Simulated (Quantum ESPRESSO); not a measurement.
## E(θ) between the sublattices of MnPd

Aim: the energy of MnPd as two sets of moments turn from parallel to opposed.

Method: LDA; plane waves with GBRV 1.5 LDA potentials, no spin-orbit coupling, in Quantum ESPRESSO 7.5.

### 1. The starting structure

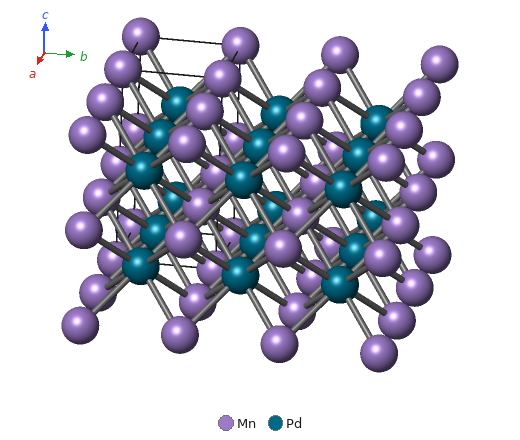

Start, viewed slightly off an axis; manganese light purple, palladium blue. 3×3×1 cells are drawn. Some periodic images of atoms are drawn too.

The cell comes from Materials Project 2023-11-01, a database of computed structures, and need not be the stable phase.

### 2. The collinear order that defines the sublattices

Typed as antiferro q=(0,0,1/2) +-. The wavevector q is in fractions of the reciprocal vectors of the crystal's primitive cell, as the cells of these inputs are built from it; moments change sign between cells as cos(2π q·R).

Contents of pw.in:

```
&CONTROL
  calculation = 'scf'
  prefix = 'pwscf'
  outdir = './tmp'
  pseudo_dir = './pseudo'
  disk_io = 'nowf'
/
&SYSTEM
  ibrav = 0
  celldm(1) = 8
  nat = 4
  ntyp = 3
  ecutwfc = 34
  ecutrho = 238
  nbnd = 41
  occupations = 'smearing'
  smearing = 'fd'
  degauss = 0.00734986
  nspin = 2
  starting_magnetization(1) = 0.2333
  starting_magnetization(2) = -0.2333
  starting_magnetization(3) = 0
/
&ELECTRONS
  conv_thr = 4d-08
  electron_maxstep = 150
  mixing_beta = 0.3
/
ATOMIC_SPECIES
Mn1    54.9380 mn_lda_v1.5.uspp.F.UPF
Mn2    54.9380 mn_lda_v1.5.uspp.F.UPF
Pd    106.4200 pd_lda_v1.4.uspp.F.UPF
CELL_PARAMETERS alat
   0.7346605768162    0.0000000000000    0.0000000000000
   0.0000000000000    0.7346605768162    0.0000000000000
   0.0000000000000    0.0000000000000    1.4693211536325
ATOMIC_POSITIONS crystal
Mn1     0.0000000000    0.0000000000    0.0000000000
Mn2     0.0000000000    0.0000000000    0.5000000000
Pd      0.5000000000    0.5000000000    0.2500000000
Pd      0.5000000000    0.5000000000    0.7500000000
K_POINTS automatic
6 6 3 0 0 0
```

Run with:

```
OMP_NUM_THREADS=1 mpirun -n 4 pw.x -nk 4 -in pw.in > pw.out
```

What it wrote:

```text
Program PWSCF v.7.5 starts

     Message from routine setup:
     using ibrav=0 with symmetry is DISCOURAGED, use correct ibrav instead

     K-points division:     npool     =       4
     Subspace diagonalization in iterative solution of the eigenvalue problem:

     G-vector sticks info
     --------------------
     sticks:   dense  smooth     PW     G-vecs:    dense   smooth      PW
     Sum         665     373    121                25113    10855    1993

     Using Slab Decomposition

     bravais-lattice index     =            0
     lattice parameter (alat)  =       8.0000  a.u.
     unit-cell volume          =     406.0319 (a.u.)^3
     number of atoms/cell      =            4
     number of atomic types    =            3
     number of electrons       =        62.00
     number of Kohn-Sham states=           41
     kinetic-energy cutoff     =      34.0000  Ry
     charge density cutoff     =     238.0000  Ry
     scf convergence threshold =      4.0E-08
     mixing beta               =       0.3000
     number of iterations used =            8  plain     mixing
     Exchange-correlation=  SLA  PZ   NOGX NOGC
                           (   1   1   0   0   0   0   0)

     celldm(1)=   8.000000  celldm(2)=   0.000000  celldm(3)=   0.000000
     celldm(4)=   0.000000  celldm(5)=   0.000000  celldm(6)=   0.000000

     crystal axes: (cart. coord. in units of alat)
               a(1) = (   0.734661   0.000000   0.000000 )
               a(2) = (   0.000000   0.734661   0.000000 )
               a(3) = (   0.000000   0.000000   1.469321 )

     reciprocal axes: (cart. coord. in units 2 pi/alat)
               b(1) = (  1.361173  0.000000  0.000000 )
               b(2) = (  0.000000  1.361173  0.000000 )
               b(3) = (  0.000000  0.000000  0.680586 )

     PseudoPot. # 1 for Mn read from file:
     mn_lda_v1.5.uspp.F.UPF
     Pseudo is Ultrasoft + core correction, Zval = 15.0
     Generated by new atomic code, or converted to UPF format
     Using radial grid of  859 points,  6 beta functions with:
                l(1) =   0
                l(2) =   0
                l(3) =   1
                l(4) =   1
                l(5) =   2
                l(6) =   2
     Q(r) pseudized with  8 coefficients,  rinner =    0.950   0.950   0.950
                                                       0.950   0.950

     PseudoPot. # 2 for Mn read from file:
     mn_lda_v1.5.uspp.F.UPF
     Pseudo is Ultrasoft + core correction, Zval = 15.0
     Generated by new atomic code, or converted to UPF format
     Using radial grid of  859 points,  6 beta functions with:
                l(1) =   0
                l(2) =   0
                l(3) =   1
                l(4) =   1
                l(5) =   2
                l(6) =   2
     Q(r) pseudized with  8 coefficients,  rinner =    0.950   0.950   0.950
                                                       0.950   0.950

     PseudoPot. # 3 for Pd read from file:
     pd_lda_v1.4.uspp.F.UPF
     Pseudo is Ultrasoft + core correction, Zval = 16.0
     Generated by new atomic code, or converted to UPF format
     Using radial grid of  887 points,  6 beta functions with:
                l(1) =   0
                l(2) =   0
                l(3) =   1
                l(4) =   1
                l(5) =   2
                l(6) =   2
     Q(r) pseudized with  8 coefficients,  rinner =    1.130   1.130   1.130
                                                       1.130   1.130

     atomic species   valence    mass     pseudopotential
     Mn1              15.00    54.93800     Mn( 1.00)
     Mn2              15.00    54.93800     Mn( 1.00)
     Pd               16.00   106.42000     Pd( 1.00)

     Starting magnetic structure
     atomic species   magnetization
     Mn1             0.233
     Mn2            -0.233
     Pd              0.000

     16 Sym. Ops., with inversion, found

   Cartesian axes

     site n.     atom                  positions (alat units)
         1        Mn1    tau(   1) = (   0.0000000   0.0000000   0.0000000  )
         2        Mn2    tau(   2) = (   0.0000000   0.0000000   0.7346606  )
         3        Pd     tau(   3) = (   0.3673303   0.3673303   0.3673303  )
         4        Pd     tau(   4) = (   0.3673303   0.3673303   1.1019909  )

     number of k points=    20  Fermi-Dirac smearing, width (Ry)=  0.0073
                       cart. coord. in units 2pi/alat
        k(    1) = (   0.0000000   0.0000000   0.0000000), wk =   0.0092593
        k(    2) = (   0.0000000   0.0000000   0.2268621), wk =   0.0185185
        k(    3) = (   0.0000000   0.2268621   0.0000000), wk =   0.0370370
        k(    4) = (   0.0000000   0.2268621   0.2268621), wk =   0.0740741
        k(    5) = (   0.0000000   0.4537243   0.0000000), wk =   0.0370370
        [... 15 further k-points ...]

     Dense  grid:    25113 G-vectors     FFT dimensions: (  30,  30,  60)

     Smooth grid:    10855 G-vectors     FFT dimensions: (  24,  24,  45)

     Check: negative core charge=   -0.000022
     Generating pointlists ...
     new r_m :   0.2624 (alat units)  2.0996 (a.u.) for type    1
     new r_m :   0.2624 (alat units)  2.0996 (a.u.) for type    2
     new r_m :   0.2624 (alat units)  2.0996 (a.u.) for type    3

     Initial potential from superposition of free atoms

     starting charge      59.9999, renormalised to      62.0000

     negative rho (up, down):  7.801E-02 7.801E-02
     Starting wfcs are   50 randomized atomic wfcs

     Self-consistent Calculation

     iteration #  1     ecut=    34.00 Ry     beta= 0.30
     Davidson diagonalization with overlap
     ethr =  1.00E-02,  avg # of iterations =  2.0

     negative rho (up, down):  7.702E-02 7.702E-02

     total energy              =    -817.91980394 Ry
     estimated scf accuracy    <       8.03969417 Ry

     total magnetization       =     0.00 Bohr mag/cell
     absolute magnetization    =     5.91 Bohr mag/cell

     iteration #  2     ecut=    34.00 Ry     beta= 0.30
     Davidson diagonalization with overlap
     ethr =  1.00E-02,  avg # of iterations =  2.0

     negative rho (up, down):  7.814E-02 7.814E-02

     total energy              =    -818.96716678 Ry
     estimated scf accuracy    <       7.81273550 Ry

     total magnetization       =     0.00 Bohr mag/cell
     absolute magnetization    =     5.13 Bohr mag/cell

     iteration #  3     ecut=    34.00 Ry     beta= 0.30
     Davidson diagonalization with overlap
     ethr =  1.00E-02,  avg # of iterations =  2.0

     negative rho (up, down):  7.838E-02 7.838E-02

     total energy              =    -819.90653979 Ry
     estimated scf accuracy    <       0.10878352 Ry

     total magnetization       =     0.00 Bohr mag/cell
     absolute magnetization    =     7.52 Bohr mag/cell

     [... further iterations left out ...]

     iteration # 11     ecut=    34.00 Ry     beta= 0.30
     Davidson diagonalization with overlap
     ethr =  1.72E-07,  avg # of iterations =  1.9

     negative rho (up, down):  7.945E-02 7.945E-02

     total energy              =    -819.93965206 Ry
     estimated scf accuracy    <       0.00000136 Ry

     total magnetization       =    -0.00 Bohr mag/cell
     absolute magnetization    =     8.11 Bohr mag/cell

     iteration # 12     ecut=    34.00 Ry     beta= 0.30
     Davidson diagonalization with overlap
     ethr =  2.20E-09,  avg # of iterations =  2.4

     negative rho (up, down):  7.945E-02 7.945E-02

     total energy              =    -819.93965254 Ry
     estimated scf accuracy    <       0.00000005 Ry

     total magnetization       =    -0.00 Bohr mag/cell
     absolute magnetization    =     8.11 Bohr mag/cell

     iteration # 13     ecut=    34.00 Ry     beta= 0.30
     Davidson diagonalization with overlap
     ethr =  7.77E-11,  avg # of iterations =  2.9

     negative rho (up, down):  7.945E-02 7.945E-02

     total energy              =    -819.93965256 Ry
     estimated scf accuracy    <       0.00000005 Ry

     total magnetization       =    -0.00 Bohr mag/cell
     absolute magnetization    =     8.11 Bohr mag/cell

     iteration # 14     ecut=    34.00 Ry     beta= 0.30
     Davidson diagonalization with overlap
     ethr =  7.77E-11,  avg # of iterations =  2.2

     negative rho (up, down):  7.945E-02 7.945E-02

     Magnetic moment per site  (integrated on atomic sphere of radius R)
     atom   1 (R=0.262)  charge= 13.5143  magn=  3.7894
     atom   2 (R=0.262)  charge= 13.5143  magn= -3.7895
     atom   3 (R=0.262)  charge= 14.3197  magn= -0.0000
     atom   4 (R=0.262)  charge= 14.3197  magn= -0.0000

     End of self-consistent calculation

     [... lines left out ...]
     the Fermi energy is    16.1313 ev

!    total energy              =    -819.93965256 Ry
     estimated scf accuracy    <          3.3E-09 Ry
     smearing contrib. (-TS)   =      -0.00835439 Ry
     internal energy E=F+TS    =    -819.93129817 Ry

     The total energy is F=E-TS. E is the sum of the following terms:
     one-electron contribution =    -297.11264285 Ry
     hartree contribution      =     187.41050285 Ry
     xc contribution           =    -114.82857166 Ry
     ewald contribution        =    -595.40058651 Ry

     total magnetization       =    -0.00 Bohr mag/cell
     absolute magnetization    =     8.11 Bohr mag/cell

     convergence has been achieved in  14 iterations

=------------------------------------------------------------------------------=
   JOB DONE.
=------------------------------------------------------------------------------=
```

The job ended after 13 s (4 MPI ranks of Arm Neoverse V2, shared host; peak memory 0.35 GiB).

Spin moment in the atom's sphere by atom:

```
atom  spin moment in the atom's sphere (μB)
 Mn1                                   3.79
 Mn2                                  -3.79
 Pd3                                   0.00
 Pd4                                   0.00
```

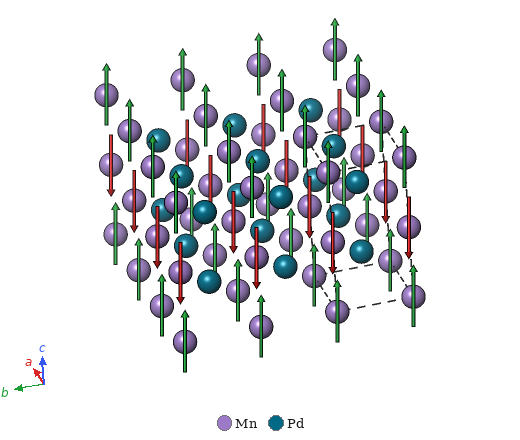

Spin moment in the atom's sphere as arrows, the longest 3.79 μB. Up and down stand for the sign. Arrows give size and sign along the axis of quantisation, drawn up and down the page. The two directions have two colours. 3×3×1 cells are drawn. Some periodic images of atoms are drawn too.

Numbers from this step:

| Quantity | Value |
| --- | --- |
| smearing term TS | 0.1137 eV |
| magnetization | 0 μB |
| absolute magnetization | 8.106 μB |
| final state | antiferromagnetic |

### 3. The parallel state in the same cell

This run has no penalty. It is needed because the penalty of the later runs acts on every atom: an induced moment is typed with its parallel value times cos(θ/2) along z and its opposed value times sin(θ/2) along x, rounded to 0.01 μB.

Contents of pw.in:

```
&CONTROL
  calculation = 'scf'
  prefix = 'pwscf'
  outdir = './tmp'
  pseudo_dir = './pseudo'
  disk_io = 'nowf'
/
&SYSTEM
  ibrav = 0
  celldm(1) = 8
  nat = 4
  ntyp = 2
  ecutwfc = 34
  ecutrho = 238
  nbnd = 44
  occupations = 'smearing'
  smearing = 'fd'
  degauss = 0.00734986
  nspin = 2
  starting_magnetization(1) = 0.2333
  starting_magnetization(2) = 0
/
&ELECTRONS
  conv_thr = 4d-08
  electron_maxstep = 150
  mixing_beta = 0.3
/
ATOMIC_SPECIES
Mn     54.9380 mn_lda_v1.5.uspp.F.UPF
Pd    106.4200 pd_lda_v1.4.uspp.F.UPF
CELL_PARAMETERS alat
   0.7346605768162    0.0000000000000    0.0000000000000
   0.0000000000000    0.7346605768162    0.0000000000000
   0.0000000000000    0.0000000000000    1.4693211536325
ATOMIC_POSITIONS crystal
Mn      0.0000000000    0.0000000000    0.0000000000
Mn      0.0000000000    0.0000000000    0.5000000000
Pd      0.5000000000    0.5000000000    0.2500000000
Pd      0.5000000000    0.5000000000    0.7500000000
K_POINTS automatic
6 6 3 0 0 0
```

What it wrote:

```text
     [... lines left out ...]
Program PWSCF v.7.5 starts
     [... lines left out ...]
     number of atoms/cell      =            4
     [... lines left out ...]
     number of electrons       =        62.00
     number of Kohn-Sham states=           44
     kinetic-energy cutoff     =      34.0000  Ry
     charge density cutoff     =     238.0000  Ry
     scf convergence threshold =      4.0E-08
     [... lines left out ...]
     16 Sym. Ops., with inversion, found
     [... lines left out ...]
     number of k points=    20  Fermi-Dirac smearing, width (Ry)=  0.0073
     [... lines left out ...]
     iteration # 13     ecut=    34.00 Ry     beta= 0.30
     [... lines left out ...]
     Magnetic moment per site  (integrated on atomic sphere of radius R)
     atom   1 (R=0.262)  charge= 13.5092  magn=  3.8443
     atom   2 (R=0.262)  charge= 13.5092  magn=  3.8443
     atom   3 (R=0.262)  charge= 14.3225  magn=  0.3451
     atom   4 (R=0.262)  charge= 14.3225  magn=  0.3451
     [... lines left out ...]
     the Fermi energy is    16.1473 ev
!    total energy              =    -819.93706343 Ry
     estimated scf accuracy    <          1.5E-09 Ry
     smearing contrib. (-TS)   =      -0.00697403 Ry
     [... lines left out ...]
     total magnetization       =     8.68 Bohr mag/cell
     absolute magnetization    =     8.77 Bohr mag/cell
     convergence has been achieved in  13 iterations
```

Elapsed: 12 s, on 4 MPI ranks; peak memory 0.34 GiB; 48 s of CPU time.

Spin moment in the atom's sphere by atom:

```
atom  spin moment in the atom's sphere (μB)
 Mn1                                   3.84
 Mn2                                   3.84
 Pd3                                   0.35
 Pd4                                   0.35
```

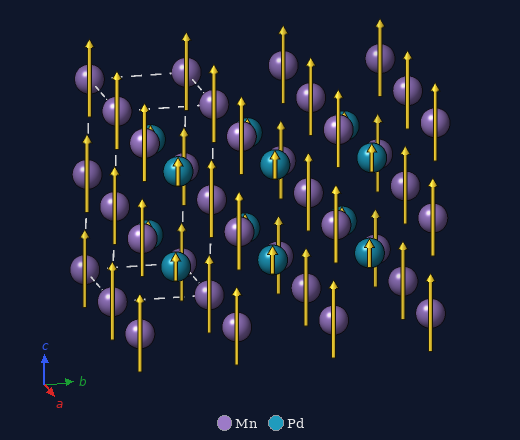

Spin moment in the atom's sphere as arrows, the longest 3.84 μB. Up and down stand for the sign. Arrows give size and sign along the axis of quantisation, drawn up and down the page. Each arrow also spans its atom, so small moments look longer than they are. 2×3×1 cells are drawn. Some periodic images of atoms are drawn too.

Numbers from this step:

```yaml
smearing_term_ts: 0.09489 eV
magnetization: 8.679 μB
absolute_magnetization: 8.765 μB
final_state: ferromagnetic
```

[end of part 1 of 2]

[Logs and program files are shortened in this print: banners, set-up blocks, solver, clock and traceback lines can be left out without a mark of their own.]

[Logs are printed without paths, hosts, clocks, repeated set-up lines and the standing remarks that a program may print on its own settings, such as how far it seeks lower states.]

[Hosts, paths, dates, database ids (printed as entryN), source tags and the programs' standing remarks are cut or masked in the printed files.]

[Where a cell is said to come from a database of computed structures, the database is the Materials Project.]
